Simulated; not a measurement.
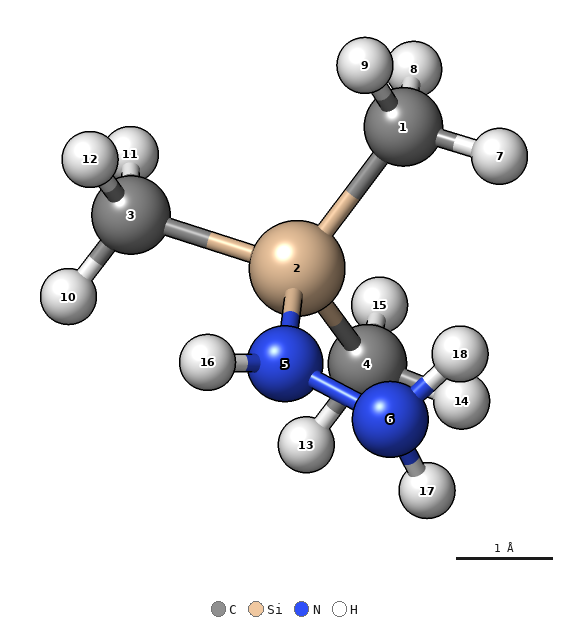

**Figure 1.** The structure as given in the input (ball-and-stick view, seen at a tilt; atoms are numbered from 1 in the order of the input). Bond lengths as drawn: C–H 1.09 Å, C–Si 1.87 to 1.88 Å, H–N 1.01 Å, N–N 1.41 Å and N–Si 1.73 Å.

## Molecular dynamics, with input and output: C₃H₁₂N₂Si (part 1 of 2)

- system: C₃H₁₂N₂Si
- method: RKS r2SCAN/6-31G*

The geometry comes from this level: PBE0-D4/def2-TZVP. Figures and captions count atoms from 1; the log counts them from 0 in places.

### Log
```
Functional definition: r2SCAN
  name "r2SCAN"
  cite "Furness, Kaplan, Ning, Perdew & Sun, J. Phys. Chem. Lett. 11, 8208 (2020) doi:10.1021/acs.jpclett.0c02405"
  cite "Furness, Kaplan, Ning, Perdew & Sun, J. Phys. Chem. Lett. 11, 9248 (2020) doi:10.1021/acs.jpclett.0c03077"
  parent r2scan
  parameter k0 = 0.174
  parameter k1 = 0.065
  parameter a1 = 4.9479
  exchange = r2scan_x(k0 = k0, k1 = k1, a1 = a1)
  correlation = r2scan_c
1603 factors; their error is unknown
mean field evaluation 1: about -14142.7298 eV, gradient 8.8e1 eV
mean field evaluation 2: about -14131.9231 eV, gradient 1.1e2 eV
mean field evaluation 4: about -14159.6563 eV, gradient 4.7e0 eV
mean field evaluation 8: about -14159.7074 eV, gradient 1.2e-1 eV
mean field evaluation 16: about -14159.5988 eV, gradient 2.6e-4 eV
mean field -14159.59880004 eV, -520.3556581807 hartree, gradient 6.3e-6 eV, S^2 0.000000; 0 other end points of the search recorded, 0 dependent functions left out
the calculation of the forces begins
reference -14159.59880863 eV, -520.3556584963 hartree; 29, 29 occupied and 89, 89 virtual orbitals, 1603 factors
md step     0: t =     0.00 fs  T =  1000.0 K  F+E_penalty+E_count = -14159.59880004 eV  E_kin = 2.068160 eV  conserved = -14157.53064006 eV  (30 SCF iters)
these checks for a lower state are left out or cut short: starts, cluster_reference, orbital_swaps, neighbouring_geometries, increment
1603 factors; their error is unknown
mean field -14159.54951176 eV, -520.3538468699 hartree, gradient 2.0e-5 eV, S^2 0.000000; 0 other end points of the search recorded, 0 dependent functions left out
[... from here on the field's lines of each further geometry are left out, up to the last ...]
md step     1: t =     0.50 fs  T =   976.9 K  F+E_penalty+E_count = -14159.54951176 eV  E_kin = 2.020350 eV  conserved = -14157.52916253 eV  (29 SCF iters)
md step     2: t =     1.00 fs  T =   905.9 K  F+E_penalty+E_count = -14159.39965338 eV  E_kin = 1.873490 eV  conserved = -14157.52616689 eV  (29 SCF iters)
md step     3: t =     1.50 fs  T =   808.2 K  F+E_penalty+E_count = -14159.19419882 eV  E_kin = 1.671413 eV  conserved = -14157.52280040 eV  (30 SCF iters)
md step     4: t =     2.00 fs  T =   708.3 K  F+E_penalty+E_count = -14158.98484316 eV  E_kin = 1.464777 eV  conserved = -14157.52010569 eV  (30 SCF iters)
md step     5: t =     2.50 fs  T =   626.2 K  F+E_penalty+E_count = -14158.81367221 eV  E_kin = 1.295059 eV  conserved = -14157.51869465 eV  (30 SCF iters)
md step     6: t =     3.00 fs  T =   572.9 K  F+E_penalty+E_count = -14158.70335907 eV  E_kin = 1.184920 eV  conserved = -14157.51858122 eV  (30 SCF iters)
md step     7: t =     3.50 fs  T =   549.9 K  F+E_penalty+E_count = -14158.65641433 eV  E_kin = 1.137295 eV  conserved = -14157.51934298 eV  (30 SCF iters)
md step     8: t =     4.00 fs  T =   551.7 K  F+E_penalty+E_count = -14158.66117776 eV  E_kin = 1.141004 eV  conserved = -14157.52050263 eV  (30 SCF iters)
md step     9: t =     4.50 fs  T =   569.5 K  F+E_penalty+E_count = -14158.69906904 eV  E_kin = 1.177732 eV  conserved = -14157.52179976 eV  (30 SCF iters)
md step    10: t =     5.00 fs  T =   593.0 K  F+E_penalty+E_count = -14158.74904113 eV  E_kin = 1.226488 eV  conserved = -14157.52317917 eV  (29 SCF iters)
md step    11: t =     5.50 fs  T =   611.8 K  F+E_penalty+E_count = -14158.78916012 eV  E_kin = 1.265391 eV  conserved = -14157.52459129 eV  (30 SCF iters)
md step    12: t =     6.00 fs  T =   615.7 K  F+E_penalty+E_count = -14158.79809186 eV  E_kin = 1.273355 eV  conserved = -14157.52578240 eV  (30 SCF iters)
md step    13: t =     6.50 fs  T =   597.0 K  F+E_penalty+E_count = -14158.75950942 eV  E_kin = 1.234595 eV  conserved = -14157.52620576 eV  (30 SCF iters)
md step    14: t =     7.00 fs  T =   554.5 K  F+E_penalty+E_count = -14158.67041519 eV  E_kin = 1.146749 eV  conserved = -14157.52521436 eV  (30 SCF iters)
md step    15: t =     7.50 fs  T =   497.8 K  F+E_penalty+E_count = -14158.55021559 eV  E_kin = 1.029442 eV  conserved = -14157.52258155 eV  (30 SCF iters)
md step    16: t =     8.00 fs  T =   447.5 K  F+E_penalty+E_count = -14158.44263208 eV  E_kin = 0.925543 eV  conserved = -14157.51915486 eV  (30 SCF iters)
md step    17: t =     8.50 fs  T =   428.9 K  F+E_penalty+E_count = -14158.40150600 eV  E_kin = 0.886947 eV  conserved = -14157.51688875 eV  (30 SCF iters)
md step    18: t =     9.00 fs  T =   457.6 K  F+E_penalty+E_count = -14158.46134718 eV  E_kin = 0.946379 eV  conserved = -14157.51759048 eV  (30 SCF iters)
md step    19: t =     9.50 fs  T =   528.5 K  F+E_penalty+E_count = -14158.61127067 eV  E_kin = 1.093036 eV  conserved = -14157.52121104 eV  (30 SCF iters)
the calculation of the forces begins
reference -14158.79612808 eV, -520.3261605302 hartree; 29, 29 occupied and 89, 89 virtual orbitals, 1603 factors
1603 factors; their error is unknown
mean field -14158.79611948 eV, -520.3261602143 hartree, gradient 5.4e-5 eV, S^2 0.000000; 1 other end points of the search recorded, 0 dependent functions left out
the calculation of the forces begins
reference -14158.79612808 eV, -520.3261605302 hartree; 29, 29 occupied and 89, 89 virtual orbitals, 1603 factors
md step    20: t =    10.00 fs  T =   615.9 K  F+E_penalty+E_count = -14158.79611948 eV  E_kin = 1.273873 eV  conserved = -14157.52566248 eV  (30 SCF iters)
```

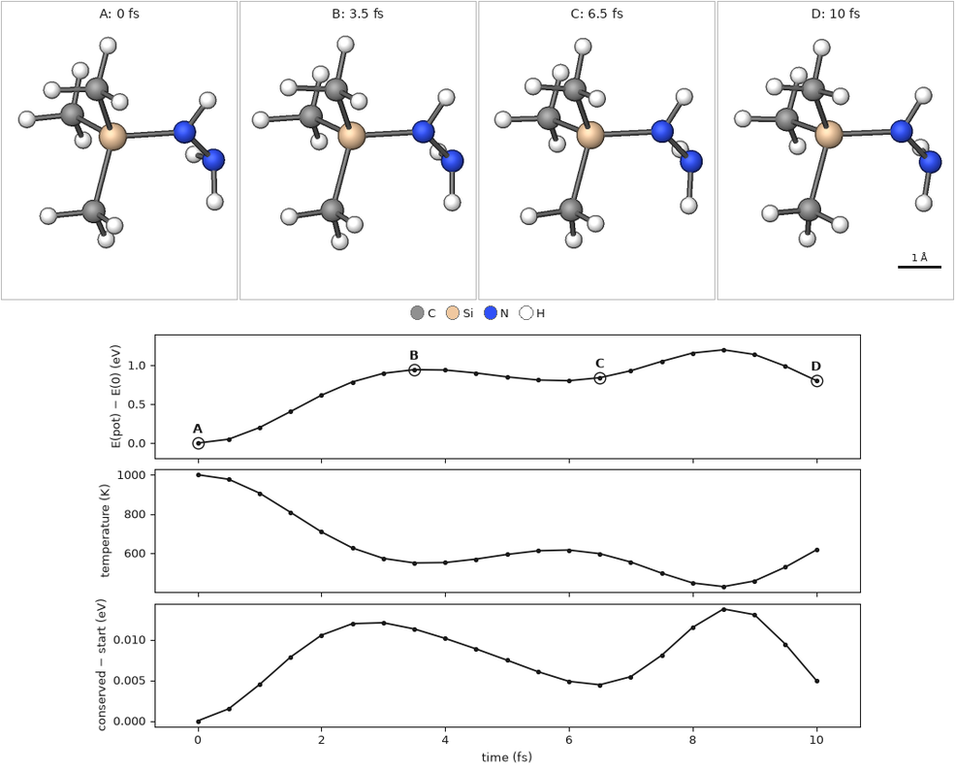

**Figure 2.** Frames of the molecular dynamics (ball-and-stick, seen at an oblique angle) above the curves, on which the letters mark them. The trajectory kept here has 21 frames over 10 fs. The temperature starts at 1000 K, ranges from 429 to 1000 K and averages 541 K over the second half. The potential energy ends 0.803 eV above its first value. The conserved quantity stays within 0.014 eV. After an unweighted best fit of the last frame on the first, the root-mean-square displacement is 0.21 Å, and H14 has moved furthest (0.39 Å).

```
Total energy: -14158.79612808 eV, -520.3261605302 hartree
Atom 0 at    -0.931838    -1.593199    -0.102462 Å, force    -0.191651    -0.031252     3.281597 eV/Å
Atom 1 at     0.253968    -0.129839    -0.031035 Å, force    -0.560402    -0.224287    -1.531388 eV/Å
Atom 2 at     2.116324    -0.530238     0.022458 Å, force    -2.057143     0.757826     1.784887 eV/Å
Atom 3 at    -0.241086     0.728166    -1.610598 Å, force     1.813070     0.921520     0.049011 eV/Å
Atom 4 at    -0.022114     0.971060     1.282044 Å, force    -1.482484     0.403611     0.512925 eV/Å
Atom 5 at    -1.371071     1.531767     1.559862 Å, force     2.129412    -0.242426     1.017136 eV/Å
Atom 6 at    -2.003381    -1.318607    -0.122753 Å, force     0.372558     0.332849     0.020539 eV/Å
Atom 7 at    -0.818736    -2.332030    -0.834643 Å, force     0.569920    -1.078744    -1.616219 eV/Å
Atom 8 at    -0.794291    -2.146810     0.874214 Å, force    -0.319457     0.164743    -0.635577 eV/Å
Atom 9 at     2.743725     0.313300     0.164855 Å, force     0.382091     1.399164     0.320386 eV/Å
Atom 10 at     2.609769    -1.070941    -0.692645 Å, force     0.699970    -1.725929    -2.529278 eV/Å
Atom 11 at     2.217083    -1.117585     0.913133 Å, force     0.281610    -0.556116     0.992601 eV/Å
Atom 12 at     0.215648     1.716674    -1.519564 Å, force    -0.185118     0.563477    -0.156974 eV/Å
Atom 13 at    -1.261682     0.842024    -1.893414 Å, force    -1.103252    -0.016444     0.048141 eV/Å
Atom 14 at     0.290798     0.317886    -2.466357 Å, force     0.062951    -0.493340    -0.266015 eV/Å
Atom 15 at     0.460333     0.876045     2.169197 Å, force     0.015564     0.171200    -0.060365 eV/Å
Atom 16 at    -1.685989     2.057392     0.776361 Å, force    -0.189954     0.231613    -0.861645 eV/Å
Atom 17 at    -2.038316     0.839580     1.860408 Å, force    -0.237685    -0.577468    -0.369762 eV/Å
Dipole moment:    -0.039268    -0.238688     0.010403 e Å
```

### Trajectory as extended XYZ (Å, eV, eV/Å), 12 of the 21 frames kept, from step=0 to step=20
```
18
Properties=species:S:1:pos:R:3:forces:R:3 step=0 time_fs=0.0 energy=-14159.59880 temperature=1000.0
C    -0.8520   -1.6348    0.0020    0.0135  -0.0109  -0.0264
Si    0.2262   -0.0998   -0.0611   -0.0084  -0.0469  -0.0593
C     2.0327   -0.5655    0.0509    0.0055  -0.0160  -0.0229
C    -0.1500    0.8033   -1.6575    0.0102  -0.0218  -0.0112
N    -0.0814    0.9508    1.2759    0.1687   0.0262  -0.1296
N    -1.3481    1.4875    1.5830   -0.1922   0.2634   0.4582
H    -1.9158   -1.3786    0.0066   -0.1514   0.0040   0.0063
H    -0.6797   -2.2728   -0.8697   -0.0032  -0.1126  -0.1120
H    -0.6463   -2.2255    0.8984    0.0080  -0.0967   0.1125
H     2.6723    0.3192    0.0004    0.1065   0.1010  -0.0011
H     2.3123   -1.2274   -0.7730    0.0692  -0.0896  -0.0970
H     2.2511   -1.0915    0.9842    0.0561  -0.0694   0.1184
H     0.4928    1.6795   -1.7728    0.0721   0.1227  -0.0352
H    -1.1894    1.1431   -1.6853   -0.1347   0.0639  -0.0312
H     0.0008    0.1528   -2.5236    0.0067  -0.0650  -0.1409
H     0.5364    1.0062    2.0678    0.1594   0.0348   0.2635
H    -1.6006    2.1878    0.8963   -0.0287   0.1235  -0.2333
H    -2.0611    0.7659    1.5775   -0.1573  -0.2108  -0.0588
18
Properties=species:S:1:pos:R:3:forces:R:3 step=2 time_fs=1.0 energy=-14159.39965 temperature=905.9
C    -0.8599   -1.6265   -0.0047    0.2496  -0.5437  -1.9504
Si    0.2297   -0.1026   -0.0563   -0.2001  -0.0857  -0.4902
C     2.0336   -0.5595    0.0507    1.6166  -0.3722  -0.7551
C    -0.1610    0.7915   -1.6494   -0.2549   1.0429  -0.1046
N    -0.0730    0.9514    1.2744   -0.0130   0.2386   0.4247
N    -1.3530    1.4928    1.5781    0.6525  -0.4464   1.2483
H    -1.9179   -1.3907   -0.0140   -0.4685   0.2251   0.0587
H    -0.7063   -2.3162   -0.9059   -0.0298   0.8285   1.0355
H    -0.6610   -2.1911    0.8725    0.1950  -0.8046   1.0510
H     2.7214    0.3423   -0.0089   -0.7632  -0.8249   0.2782
H     2.3940   -1.2359   -0.8047   -0.6694   0.7426   1.0411
H     2.2403   -1.1154    0.9945    0.0438   0.3432  -0.4180
H     0.4963    1.6819   -1.7615   -0.4355  -0.1781   0.1662
H    -1.2343    1.1198   -1.7113    0.8086  -0.1709   0.0361
H     0.0496    0.1923   -2.5280   -0.0792  -0.4614  -0.3311
H     0.5389    0.9880    2.0867   -0.1738   0.0431  -0.1470
H    -1.6134    2.1667    0.9052   -0.2199   0.9133  -1.0681
H    -2.0670    0.7832    1.6199   -0.2588  -0.4895  -0.0752
18
Properties=species:S:1:pos:R:3:forces:R:3 step=4 time_fs=2.0 energy=-14158.98484 temperature=708.3
C    -0.8676   -1.6187   -0.0128    0.2867  -0.8945  -3.0391
Si    0.2331   -0.1054   -0.0516   -0.3697  -0.1147  -0.8759
C     2.0359   -0.5539    0.0500    2.7688  -0.6439  -1.0989
C    -0.1722    0.7804   -1.6414   -0.3134   1.6462  -0.4323
N    -0.0646    0.9521    1.2732   -0.2216   0.4047   0.8927
N    -1.3573    1.4978    1.5741    1.1435  -0.9206   1.6683
H    -1.9245   -1.4007   -0.0341   -0.6127   0.3894   0.1020
H    -0.7331   -2.3519   -0.9324    0.0468   1.4046   1.6633
H    -0.6739   -2.1642    0.8564    0.2985  -1.2782   1.6668
H     2.7635    0.3578   -0.0156   -1.3469  -1.3294   0.4917
H     2.4694   -1.2375   -0.8267   -1.2730   1.1655   1.6663
H     2.2300   -1.1361    1.0009    0.0635   0.6588  -0.7877
H     0.4958    1.6827   -1.7487   -0.8112  -0.3374   0.3253
H    -1.2716    1.0949   -1.7369    1.4498  -0.3016   0.1236
H     0.0977    0.2276   -2.5354   -0.2070  -0.6451  -0.2649
H     0.5398    0.9701    2.1042   -0.4291   0.0723  -0.4842
H    -1.6282    2.1542    0.9042   -0.3079   1.2572  -1.5048
H    -2.0753    0.7959    1.6616   -0.1652  -0.5334  -0.1122
18
Properties=species:S:1:pos:R:3:forces:R:3 step=5 time_fs=2.5 energy=-14158.81367 temperature=626.2
C    -0.8714   -1.6150   -0.0178    0.2555  -1.1001  -3.1599
Si    0.2348   -0.1068   -0.0493   -0.4389  -0.1273  -1.0449
C     2.0378   -0.5513    0.0493    3.1395  -0.7448  -1.1727
C    -0.1779    0.7754   -1.6375   -0.2466   1.7693  -0.6734
N    -0.0605    0.9526    1.2728   -0.3540   0.4650   1.0476
N    -1.3593    1.5001    1.5726    1.1984  -0.9451   1.6293
H    -1.9299   -1.4044   -0.0439   -0.5952   0.4457   0.1257
H    -0.7464   -2.3650   -0.9401    0.1070   1.5667   1.8104
H    -0.6793   -2.1552    0.8540    0.2853  -1.3327   1.7066
H     2.7799    0.3611   -0.0173   -1.5254  -1.4325   0.5734
H     2.5028   -1.2343   -0.8320   -1.5029   1.2483   1.8116
H     2.2251   -1.1443    1.0014    0.0850   0.7635  -0.8878
H     0.4928    1.6819   -1.7412   -0.9353  -0.3531   0.3834
H    -1.2854    1.0814   -1.7494    1.6333  -0.3270   0.1659
H     0.1211    0.2430   -2.5401   -0.2965  -0.6640  -0.1314
H     0.5388    0.9614    2.1114   -0.5004   0.0934  -0.5835
H    -1.6367    2.1523    0.8984   -0.2599   1.1449  -1.4465
H    -2.0801    0.8004    1.6820   -0.0490  -0.4700  -0.1538
```

Run time: the run behind this (18 atoms in its input) needed 35 s (wall time) on 8 threads of Arm Neoverse V2. Launch command: `dft run in.yaml --threads 8 --pin off --events-out ev --progress --plain --max-ram 18278MiB`. The host was shared, so the time is rough. The program was a development build.
